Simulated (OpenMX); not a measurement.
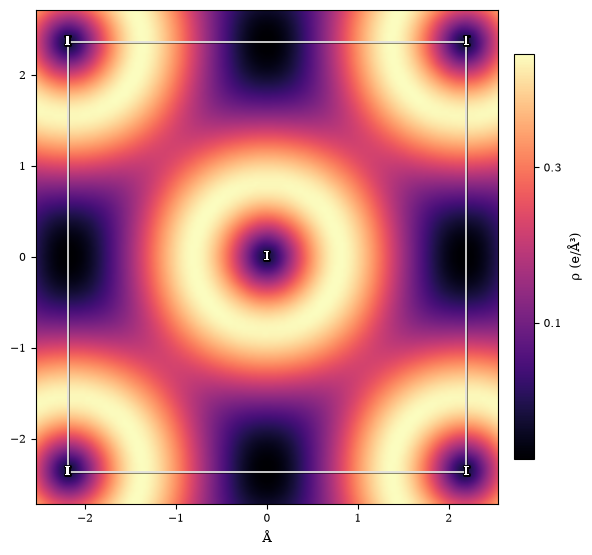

Figure 1: I. Valence electron density on the (001) plane of the conventional cell.

Space group Fmmm; a structure from a database of computed crystals, not necessarily the ambient phase.

Computed with Kohn-Sham DFT of a periodic cell, LDA, OpenMX 2013 LDA set (OpenMX).

Input file:

```
from ase.io import read
from ase.calculators.openmx import OpenMX

atoms = read('POSCAR')

def calculator():
    omx = OpenMX(
        label='I',
        command='openmx',
        nohup=True,
        xc='LDA',
        kpts=(9, 9, 9),
        system_currentdirectory='./',
        data_path='./DFT_DATA13',
        level_of_fileout=1,
        definition_of_atomic_species=[['I', 'I9.0-s3p2d2f1', 'I_CA13']],
        atoms_speciesandcoordinates_unit='Ang',
        atoms_speciesandcoordinates=[['1', 'I', '0', '0', '0', 3.5, 3.5]],
        scf_spinpolarization='off',
        scf_electronictemperature=580.226,
        scf_energycutoff=300.0,
        scf_maxiter=100,
        scf_eigenvaluesolver='band',
        scf_mixing_type='rmm-diisk',
        scf_init_mixing_weight=0.05,
        scf_min_mixing_weight=0.001,
        scf_max_mixing_weight=0.3,
        scf_mixing_history=25,
        scf_mixing_startpulay=8,
        scf_criterion=1e-08,
        voronoi_charge=True,
        energy_decomposition=True,
    )
    return omx

atoms.calc = calculator()
print('stress_eV_A3', atoms.get_stress().round(8).tolist())
print('forces_eV_A', atoms.get_forces().round(6).tolist())
print('energy_eV', round(atoms.get_potential_energy(), 6))
```

Run with:

```sh
python run.py > run.log
```

Below, planes, directions and counts refer to the conventional cell (a = 4.38 Å, b = 4.73 Å, c = 7.82 Å, α = 90.00°, β = 90.00°, γ = 90.00°).

### Describe what can be read from this map.

The section cuts through I sites. I–I (3.23 Å): ρ is about 0.2 e/Å³ halfway. Between the atoms the lowest density in this plane is 0.04 e/Å³.

Cost: the OpenMX run behind this took 3.5 min of wall time on one thread of Arm Neoverse N1. The host was shared with other jobs, which can slow a run.
